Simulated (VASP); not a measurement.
**InAs: structure and properties in VASP**

What structure does InAs take at this level, and what are its properties? The steps: full relaxation (r2SCAN), second relaxation, single point with fields (r2SCAN), band structure (r2SCAN), density of states (r2SCAN), vibrations at Γ (r2SCAN) and band structure (r2SCAN), changed input. Left out of this account: 1 further run (core levels: core levels are not valid at this level). The start is a cell from a database of measured crystal structures.

Main program and level: VASP 6.6.1; r2SCAN; plane waves and PAW (In_d, As).

The database entry behind the starting cell differs from later determinations by our own check (about 0.4 % short), so it need not match the best structure at ambient conditions.

### 1. The structure

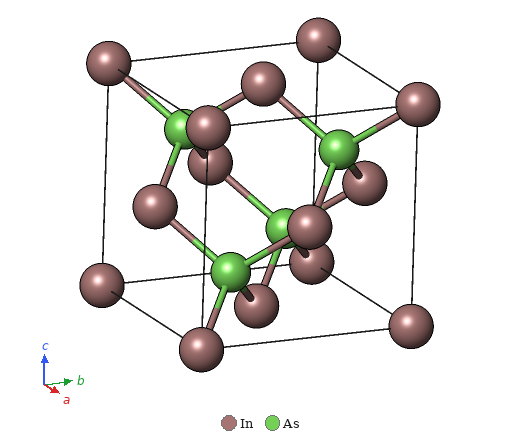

The starting structure, seen slightly off an axis (indium brown, arsenic green). This picture shows the conventional cell, with its axes. Bonds to atoms that aren't drawn are left out. Some periodic images of atoms are drawn too.

As a file:

```
In As
1.0
     0.00000    3.01800    3.01800
     3.01800    0.00000    3.01800
     3.01800    3.01800    0.00000
In As
1 1
Cartesian
  0.0000 0.0000 0.0000
  1.5090 1.5090 1.5090
```

### 2. Full relaxation (r2SCAN)

Properties are meant for the cell that this level of theory prefers, so cell and atoms are relaxed first (ISIF = 3) until forces and stress are small; EDIFFG sets the threshold. r2SCAN adds the kinetic-energy density, costs more than a GGA and is run with LASPH.

File INCAR:

```
SYSTEM = InAs
PREC = Accurate
ENCUT = 400
EDIFF = 1E-06
NELM = 100
ISMEAR = 0
SIGMA = 0.05
LREAL = .FALSE.
ALGO = Normal
METAGGA = R2SCAN
LASPH = .TRUE.
NBANDS = 15
LORBIT = 11
LWAVE = .FALSE.
LCHARG = .FALSE.
KPAR = 2
IBRION = 2
NSW = 60
ISIF = 3
EDIFFG = -0.01
```

File POSCAR:

```
InAs
1.0
    0.0000000000      3.0180000000      3.0180000000
    3.0180000000      0.0000000000      3.0180000000
    3.0180000000      3.0180000000      0.0000000000
In As
1 1
Direct
    0.0000000000      0.0000000000      0.0000000000
    0.2500000000      0.2500000000      0.2500000000
```

File KPOINTS:

```
Automatic mesh
0
Gamma
6 6 6
0 0 0
```

Potentials, in the order of the species: In_d and As (PBE family, release 64).

Run with:

```
$ mpirun -np 2 vasp_std
```

Log:

```text
[banner, memory and clock lines left out]
running    2 mpi-ranks, on    1 nodes
 distrk:  each k-point on    1 cores,    2 groups
 distr:  one band on    1 cores,    1 groups

 POSCAR found type information on POSCAR InAs
 POSCAR found :  2 types and       2 ions
|                                                                             |
|               ----> ADVICE to this user running VASP <----                  |
|                                                                             |
|     You enforced a specific xc type in the INCAR file but a different       |
|     [... a line on the potential file left out ...]
|     I HOPE YOU KNOW WHAT YOU ARE DOING!                                     |
|                                                                             |

 LDA part: xc-table for (None), standard interpolation
 POSCAR, INCAR and KPOINTS ok, starting setup
 FFT: planning ... GRIDC
 FFT: planning ... GRID_SOFT
 FFT: planning ... GRID
 WAVECAR not read
 entering main loop
       N       E                     dE             d eps       ncg     rms          rms(c)
DAV:   1     0.741123472932E+02    0.74112E+02   -0.73642E+03   487   0.110E+03
DAV:   2    -0.344333131569E+02   -0.10855E+03   -0.10477E+03   529   0.280E+02
DAV:   3    -0.412369049737E+02   -0.68036E+01   -0.67810E+01   606   0.747E+01
DAV:   4    -0.414139404292E+02   -0.17704E+00   -0.17701E+00   613   0.134E+01
DAV:   5    -0.414208449996E+02   -0.69046E-02   -0.69045E-02   697   0.206E+00    0.628E+00
DAV:   6    -0.380396709883E+02    0.33812E+01   -0.15500E+00   585   0.288E+01    0.306E+00
DAV:   7    -0.380206770307E+02    0.18994E-01   -0.23140E-01   529   0.375E+00    0.183E+00
DAV:   8    -0.380281367234E+02   -0.74597E-02   -0.19220E-02   634   0.121E+00    0.711E-01
DAV:   9    -0.380293216081E+02   -0.11849E-02   -0.16796E-03   597   0.350E-01    0.148E-01
DAV:  10    -0.380293599878E+02   -0.38380E-04   -0.26361E-04   655   0.160E-01    0.143E-01
DAV:  11    -0.380294133913E+02   -0.53404E-04   -0.54893E-05   545   0.636E-02    0.302E-02
DAV:  12    -0.380293850243E+02    0.28367E-04   -0.57901E-05   592   0.840E-02    0.430E-02
DAV:  13    -0.380293846629E+02    0.36144E-06   -0.72491E-06   599   0.153E-02
   1 F= -.38029385E+02 E0= -.38029385E+02  d E =-.380294E+02
 curvature:   0.00 expect dE= 0.000E+00 dE for cont linesearch  0.000E+00
 trial: gam= 0.00000 g(F)=  0.261E-43 g(S)=  0.432E-01 ort = 0.000E+00 (trialstep = 0.100E+01)
 search vector abs. value=  0.432E-01
 bond charge predicted
       N       E                     dE             d eps       ncg     rms          rms(c)
DAV:   1    -0.384896269530E+02   -0.46024E+00   -0.12177E+01   606   0.734E+01    0.453E+00
DAV:   2    -0.381069743040E+02    0.38265E+00   -0.73784E-01   592   0.184E+01    0.166E+00
DAV:   3    -0.380402334120E+02    0.66741E-01   -0.20508E-01   613   0.967E+00    0.123E+00
DAV:   4    -0.380408559294E+02   -0.62252E-03   -0.98363E-03   529   0.863E-01    0.122E+00
DAV:   5    -0.380401515355E+02    0.70439E-03   -0.64317E-04   742   0.185E-01    0.149E+00
DAV:   6    -0.380428389530E+02   -0.26874E-02   -0.18689E-02   508   0.135E+00    0.117E+00
DAV:   7    -0.380476135748E+02   -0.47746E-02   -0.11942E-02   727   0.951E-01    0.130E+00
DAV:   8    -0.380483381027E+02   -0.72453E-03   -0.30813E-01   619   0.498E+00    0.131E+00
DAV:   9    -0.380449512313E+02    0.33869E-02   -0.19554E-02   522   0.101E+00    0.126E+00
DAV:  10    -0.380385107589E+02    0.64405E-02   -0.14700E-01   637   0.334E+00    0.680E-01
DAV:  11    -0.380386608139E+02   -0.15006E-03   -0.13141E-02   610   0.107E+00    0.391E-01
DAV:  12    -0.380389941040E+02   -0.33329E-03   -0.23683E-03   593   0.326E-01    0.384E-01
DAV:  13    -0.380382512776E+02    0.74283E-03   -0.23317E-03   614   0.420E-01    0.223E-01
DAV:  14    -0.380383445297E+02   -0.93252E-04   -0.28351E-04   620   0.134E-01    0.164E-01
DAV:  15    -0.380383716310E+02   -0.27101E-04   -0.92282E-06   719   0.283E-02    0.132E-01
DAV:  16    -0.380383276896E+02    0.43941E-04   -0.30156E-04   589   0.156E-01    0.554E-02
DAV:  17    -0.380383390497E+02   -0.11360E-04   -0.43852E-05   669   0.528E-02    0.394E-02
DAV:  18    -0.380383395013E+02   -0.45158E-06   -0.13042E-05   636   0.318E-02    0.188E-02
DAV:  19    -0.380383394825E+02    0.18804E-07   -0.49706E-06   665   0.191E-02
   2 F= -.38038339E+02 E0= -.38038141E+02  d E =-.895482E-02
 trial-energy change:   -0.008955  1 .order   -0.010970   -0.043233    0.021294
 step:   0.6261(harm=  0.6700)  dis= 0.00000  next Energy=   -38.042425 (dE=-0.130E-01)
 bond charge predicted
       N       E                     dE             d eps       ncg     rms          rms(c)
DAV:   1    -0.381069525107E+02   -0.68613E-01   -0.15847E+00   613   0.242E+01    0.186E+00
DAV:   2    -0.380509306905E+02    0.56022E-01   -0.11308E-01   592   0.812E+00    0.587E-01
DAV:   3    -0.380425540206E+02    0.83767E-02   -0.23036E-02   613   0.341E+00    0.497E-01
DAV:   4    -0.380426164083E+02   -0.62388E-04   -0.10432E-03   508   0.288E-01    0.489E-01
DAV:   5    -0.380424941676E+02    0.12224E-03   -0.60472E-05   787   0.554E-02    0.551E-01
DAV:   6    -0.380437198006E+02   -0.12256E-02   -0.41518E-03   659   0.582E-01    0.473E-01
DAV:   7    -0.380421901855E+02    0.15296E-02   -0.52408E-03   605   0.611E-01    0.437E-01
DAV:   8    -0.380457505339E+02   -0.35603E-02   -0.23478E-02   604   0.122E+00    0.815E-01
DAV:   9    -0.380431061242E+02    0.26444E-02   -0.24109E-03   620   0.402E-01    0.641E-01
DAV:  10    -0.380430557200E+02    0.50404E-04   -0.29423E-04   635   0.111E-01    0.592E-01
DAV:  11    -0.380427246368E+02    0.33108E-03   -0.73755E-04   680   0.248E-01    0.410E-01
DAV:  12    -0.380423400300E+02    0.38461E-03   -0.14476E-03   687   0.323E-01    0.240E-01
DAV:  13    -0.380423819807E+02   -0.41951E-04   -0.19735E-04   724   0.104E-01    0.190E-01
DAV:  14    -0.380423376488E+02    0.44332E-04   -0.11314E-04   665   0.890E-02    0.137E-01
DAV:  15    -0.380423064953E+02    0.31153E-04   -0.28503E-04   679   0.145E-01    0.554E-02
DAV:  16    -0.380423158233E+02   -0.93280E-05   -0.34027E-05   731   0.457E-02    0.326E-02
DAV:  17    -0.380423166189E+02   -0.79561E-06   -0.14085E-06   434   0.106E-02
   3 F= -.38042317E+02 E0= -.38042211E+02  d E =-.129320E-01
 curvature:  -0.33 expect dE=-0.655E-06 dE for cont linesearch -0.655E-06
 trial: gam= 0.00000 g(F)=  0.179E-43 g(S)=  0.199E-05 ort =-0.293E-03 (trialstep = 0.925E+00)
 search vector abs. value=  0.199E-05
 reached required accuracy - stopping structural energy minimisation
```

Wall time 81 s (2 MPI ranks of Intel Xeon Platinum 8259CL at 2.50GHz (Skylake/Cascade Lake), shared host); peak memory 0.31 GiB.

Lines that name or quote the potential files are left out of all logs, and their timing lines are given in words.

Parts of OUTCAR (step 2):

```text
ion  position               nearest neighbor table
   1  0.000  0.000  0.000-   2 2.61   2 2.61   2 2.61   2 2.61
   2  0.250  0.250  0.250-   1 2.61   1 2.61   1 2.61   1 2.61

  LATTYP: Found a face centered cubic cell.
 ALAT       =     6.0360000000

 Subroutine GETGRP returns: Found 24 space group operations
 (whereof 24 operations were pure point group operations)

The static configuration has the point symmetry T_d .

 Found     16 irreducible k-points:

   k-points           NKPTS =     16   k-points in BZ     NKDIM =     16   number of bands    NBANDS=     15

   dimension x,y,z NGX =    28 NGY =   28 NGZ =   28
   dimension x,y,z NGXF=    56 NGYF=   56 NGZF=   56

   ENCUT  =  400.0 eV  29.40 Ry    5.42 a.u.   6.96  6.96  6.96*2*pi/ulx,y,z

   NELECT =      18.0000    total number of electrons

 k-points in reciprocal lattice and weights: Automatic mesh
   0.00000000  0.00000000  0.00000000       0.005
   0.16666667  0.00000000  0.00000000       0.037
   0.33333333  0.00000000  0.00000000       0.037
   0.50000000  0.00000000  0.00000000       0.019
   0.16666667  0.16666667  0.00000000       0.028
   0.33333333  0.16666667  0.00000000       0.111
   0.50000000  0.16666667  0.00000000       0.111
  -0.33333333  0.16666667  0.00000000       0.111
  -0.16666667  0.16666667  0.00000000       0.056
[...]
-0.33333333  0.33333333  0.16666667       0.111
  -0.33333333  0.50000000  0.16666667       0.056

 average (electrostatic) potential at core
       1-102.4643       2 -54.4048

 E-fermi :   4.0383

 k-point     1 :       0.0000    0.0000    0.0000
  band No.  band energies     occupation
    ...
      5     -10.6807      2.00000
      6      -8.1246      2.00000
      7       3.9843      1.87333
      8       3.9843      1.87329
      9       3.9843      1.87329
     10       4.0693      0.38009
     11       8.2379      0.00000
     12       8.2380      0.00000
     13       8.2380      0.00000
     14      11.9358      0.00000
    ...

 k-point     2 :       0.1667    0.0000    0.0000
  band No.  band energies     occupation
    ...
      5     -10.6807      2.00000
      6      -7.8423      2.00000
      7       1.5474      2.00000
      8       3.6799      2.00000
      9       3.6799      2.00000
     10       5.4836      0.00000
     11       8.6238      0.00000
     12       8.6794      0.00000
     13       8.6794      0.00000
     14      13.0264      0.00000
    ...

 k-point     3 :       0.3333    0.0000    0.0000
  band No.  band energies     occupation
    ...
      5     -10.6773      2.00000
      6      -7.1455      2.00000
      7      -0.7168      2.00000
      8       3.2065      2.00000
      9       3.2065      2.00000
     10       5.3849      0.00000
     11       9.0470      0.00000
     12       9.0470      0.00000
     13      10.4778      0.00000
     14      12.6105      0.00000
    ...

  Total       -0.0052432     -0.0052432     -0.0052432      0.0000000      0.0000000     -0.0000000
  in kB       -0.1475690     -0.1475690     -0.1475690      0.0000000      0.0000000     -0.0000000
  external PRESSURE =      -0.1475690 kB  Pullay stress =       0.0000000 kB

  energy-cutoff  :      400.00
  volume of cell :       56.93
      direct lattice vectors                 reciprocal lattice vectors
     0.000000000  3.053232421  3.053232421    -0.163760871  0.163760871  0.163760871
     3.053232421 -0.000000000  3.053232421     0.163760871 -0.163760871  0.163760871
     3.053232421  3.053232421 -0.000000000     0.163760871  0.163760871 -0.163760871

 POSITION                                       TOTAL-FORCE (eV/Angst)
 -----------------------------------------------------------------------------------
      0.00000      0.00000      0.00000        -0.000000      0.000000     -0.000000
      1.52662      1.52662      1.52662         0.000000     -0.000000      0.000000
 -----------------------------------------------------------------------------------
    total drift:                                0.000014      0.000014      0.000015

  FREE ENERGIE OF THE ION-ELECTRON SYSTEM (eV)
  ---------------------------------------------------
  free  energy   TOTEN  =       -38.0423166189 eV

  energy  without entropy=      -38.0421057143  energy(sigma->0) =      -38.04221117

 reached required accuracy - stopping structural energy minimisation

 total charge
# of ion       s       p       d       tot
------------------------------------------
    1        0.831   0.736   9.888  11.455
    2        1.213   1.603   0.021   2.836
--------------------------------------------------
tot          2.044   2.339   9.909  14.291

[... 3 further parts left out ...]
```

The gap is read on the k-mesh alone, so it is an upper bound where the band edges lie off the mesh. The gap is under twice the smearing width, so the edge states are partly filled and the run can't tell a small gap from a semimetal. The PAW data sets were made with PBE, which is usual practice but a small mismatch for other functionals. The run keeps the 24 symmetry operations of its start, so it cannot find a distortion of lower symmetry.

The steps of the relaxation:

```tsv
step	energy less that of the first step (eV)	largest force (eV/Å)	pressure (GPa)	volume (Å³)
1	0.0000	0.0000	2.25	54.98
2	-0.0090	0.0000	-1.05	58.11
3	-0.0129	0.0000	-0.01	56.93
```

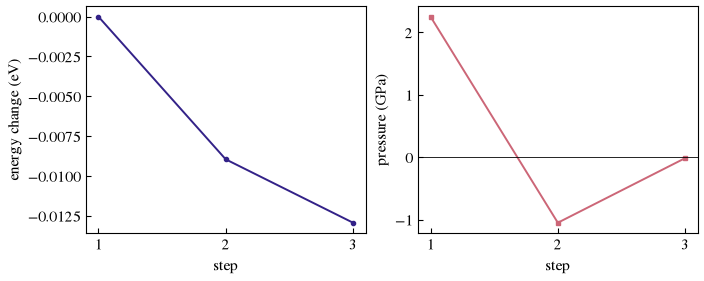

Energy and pressure along the relaxation.

```tsv
conventional cell, symmetrised	before	after	change
a (Å)	6.036	6.106	+1.2 %
b (Å)	6.036	6.106	+1.2 %
c (Å)	6.036	6.106	+1.2 %
volume (Å³/atom)	27.49	28.46	+3.5 %
```

The relaxed structure:

```cif
data_structure
_symmetry_space_group_name_H-M 'P 1'
_symmetry_Int_Tables_number 1
_cell_length_a 4.3179
_cell_length_b 4.3179
_cell_length_c 4.3179
_cell_angle_alpha 60.000
_cell_angle_beta 60.000
_cell_angle_gamma 60.000
_cell_volume 56.93
loop_
_atom_site_label
_atom_site_type_symbol
_atom_site_fract_x
_atom_site_fract_y
_atom_site_fract_z
_atom_site_occupancy
In1 In 0.00000 0.00000 0.00000 1
As2 As 0.25000 0.25000 0.25000 1
```

This step gave:

```
electrons                       : 18
bands                           : 15
irreducible k-points            : 16
symmetry operations             : 24
free energy (TOTEN)             : -38.04 eV
energy at zero smearing         : -38.04 eV
Fermi energy                    : 4.038 eV
pressure                        : -0.01476 GPa
metallic                        : no
valence top at k                : 0, 0, 0
conduction bottom at k          : 0, 0, 0
least direct gap at k           : 0, 0, 0
SCF cycles over all ionic steps : 49
gap on the k-mesh               : 0.08500 eV
least direct gap on the k-mesh  : 0.08500 eV
```

It ends with forces that vanish by symmetry and a pressure of -0.01 GPa. The volume lies +3.5 % from that of the database's start.

### 3. Second relaxation

A relaxation keeps the plane waves of the cell it began with, so it is repeated from the new cell, on a basis made for it.

INCAR is that of step 2.

File POSCAR:

```
InAs
1.0
    0.0000000000      3.0532324213      3.0532324213
    3.0532324213      0.0000000000      3.0532324213
    3.0532324213      3.0532324213      0.0000000000
In As
1 1
Direct
    0.0000000000      0.0000000000      0.0000000000
    0.2500000000      0.2500000000      0.2500000000
```

KPOINTS is that of step 2.

Run with:

```
$ mpirun -np 2 vasp_std
```

Log:

```text
[banner, memory and clock lines left out]
running    2 mpi-ranks, on    1 nodes
 distrk:  each k-point on    1 cores,    2 groups
 distr:  one band on    1 cores,    1 groups

 POSCAR found type information on POSCAR InAs
 POSCAR found :  2 types and       2 ions
 [... a notice as in an earlier step ...]

 LDA part: xc-table for (None), standard interpolation
 POSCAR, INCAR and KPOINTS ok, starting setup
 FFT: planning ... GRIDC
 FFT: planning ... GRID_SOFT
 FFT: planning ... GRID
 WAVECAR not read
 entering main loop
       N       E                     dE             d eps       ncg     rms          rms(c)
DAV:   1     0.738989122937E+02    0.73899E+02   -0.73534E+03   487   0.112E+03
DAV:   2    -0.343355736937E+02   -0.10823E+03   -0.10404E+03   522   0.274E+02
DAV:   3    -0.412584210031E+02   -0.69228E+01   -0.68957E+01   613   0.761E+01
DAV:   4    -0.414390847013E+02   -0.18066E+00   -0.18061E+00   644   0.135E+01
DAV:   5    -0.414456714491E+02   -0.65867E-02   -0.65867E-02   696   0.199E+00    0.594E+00
DAV:   6    -0.380513724066E+02    0.33943E+01   -0.15562E+00   592   0.282E+01    0.292E+00
DAV:   7    -0.380340863257E+02    0.17286E-01   -0.22127E-01   557   0.371E+00    0.177E+00
DAV:   8    -0.380418920140E+02   -0.78057E-02   -0.18675E-02   641   0.123E+00    0.700E-01
DAV:   9    -0.380433015242E+02   -0.14095E-02   -0.18567E-03   661   0.350E-01    0.216E-01
DAV:  10    -0.380433307991E+02   -0.29275E-04   -0.17032E-04   649   0.132E-01    0.180E-01
DAV:  11    -0.380433590372E+02   -0.28238E-04   -0.10336E-04   564   0.165E-01    0.352E-02
DAV:  12    -0.380433555493E+02    0.34879E-05   -0.10281E-05   630   0.245E-02    0.337E-02
DAV:  13    -0.380433558502E+02   -0.30088E-06   -0.38317E-06   578   0.274E-02
   1 F= -.38043356E+02 E0= -.38043251E+02  d E =-.380434E+02
 curvature:   0.00 expect dE= 0.000E+00 dE for cont linesearch  0.000E+00
 trial: gam= 0.00000 g(F)=  0.234E-43 g(S)=  0.971E-05 ort = 0.000E+00 (trialstep = 0.100E+01)
 search vector abs. value=  0.971E-05
 reached required accuracy - stopping structural energy minimisation
```

Wall time 22 s (2 MPI ranks); peak memory 0.3 GiB; 36 s of CPU time.

From OUTCAR (step 3):

```text
  LATTYP: Found a face centered cubic cell.
 ALAT       =     6.1064648426

The static configuration has the point symmetry T_d .

 Found     16 irreducible k-points:

   ENCUT  =  400.0 eV  29.40 Ry    5.42 a.u.   7.04  7.04  7.04*2*pi/ulx,y,z

   NELECT =      18.0000    total number of electrons

 E-fermi :   4.0395

 k-point     1 :       0.0000    0.0000    0.0000
  band No.  band energies     occupation
    ...
      5     -10.6831      2.00000
      6      -8.1230      2.00000
      7       3.9854      1.87357
      8       3.9854      1.87353
      9       3.9854      1.87353
     10       4.0705      0.37938
     11       8.2385      0.00000
     12       8.2386      0.00000
     13       8.2386      0.00000
     14      11.9354      0.00000
    ...

 k-point     2 :       0.1667    0.0000    0.0000
  band No.  band energies     occupation
    ...
      5     -10.6830      2.00000
      6      -7.8407      2.00000
      7       1.5485      2.00000
      8       3.6811      2.00000
      9       3.6811      2.00000
     10       5.4847      0.00000
     11       8.6246      0.00000
     12       8.6800      0.00000
     13       8.6800      0.00000
     14      13.0265      0.00000
    ...

  Total        0.0115836      0.0115836      0.0115836      0.0000000      0.0000000     -0.0000000
  in kB        0.3260211      0.3260211      0.3260211      0.0000000      0.0000000     -0.0000000
  external PRESSURE =       0.3260211 kB  Pullay stress =       0.0000000 kB

  energy-cutoff  :      400.00
  volume of cell :       56.93
      direct lattice vectors                 reciprocal lattice vectors
     0.000000000  3.053232421  3.053232421    -0.163760871  0.163760871  0.163760871
     3.053232421  0.000000000  3.053232421     0.163760871 -0.163760871  0.163760871
     3.053232421  3.053232421  0.000000000     0.163760871  0.163760871 -0.163760871

 POSITION                                       TOTAL-FORCE (eV/Angst)
 -----------------------------------------------------------------------------------
      0.00000      0.00000      0.00000        -0.000000      0.000000     -0.000000
      1.52662      1.52662      1.52662         0.000000     -0.000000      0.000000
 -----------------------------------------------------------------------------------
    total drift:                                0.000015      0.000015      0.000015

  FREE ENERGIE OF THE ION-ELECTRON SYSTEM (eV)
  ---------------------------------------------------
  free  energy   TOTEN  =       -38.0433558502 eV

  energy  without entropy=      -38.0431452240  energy(sigma->0) =      -38.04325054

 total charge
# of ion       s       p       d       tot
------------------------------------------
    1        0.831   0.736   9.888  11.455
    2        1.212   1.603   0.021   2.836
--------------------------------------------------
tot          2.044   2.339   9.909  14.291

[... 5 parts as in an earlier step ...]

[... 6 further parts left out ...]
```

Little changed from the start: no atom moved by 0.005 Å and no cell edge by 0.1 %.

Numbers from this step:

```
Fermi energy                    : 4.040 eV
pressure                        : 0.03260 GPa
SCF cycles over all ionic steps : 13
gap on the k-mesh               : 0.08510 eV
least direct gap on the k-mesh  : 0.08510 eV
```

It ends with forces that vanish by symmetry and a pressure of 0.03 GPa. The volume moved by under 0.01 %: the run met its threshold at the first step.

[end of part 1 of 3]

[Lines on the potential files, build, host, timing and source positions are cut from VASP's logs without a mark.]

[Logs are printed without paths, hosts, clocks, repeated set-up lines and the standing remarks that a program may print on its own settings, such as how far it seeks lower states.]

[Hosts, paths, dates, database ids (printed as entryN), source tags and the programs' standing remarks are cut or masked in the printed files.]

[A measured line is paired with the nearest computed mode of its activity, which favours agreement.]

[In band tables of VASP the shares of atoms and orbitals are scaled to a sum of 1 inside the atoms' spheres.]
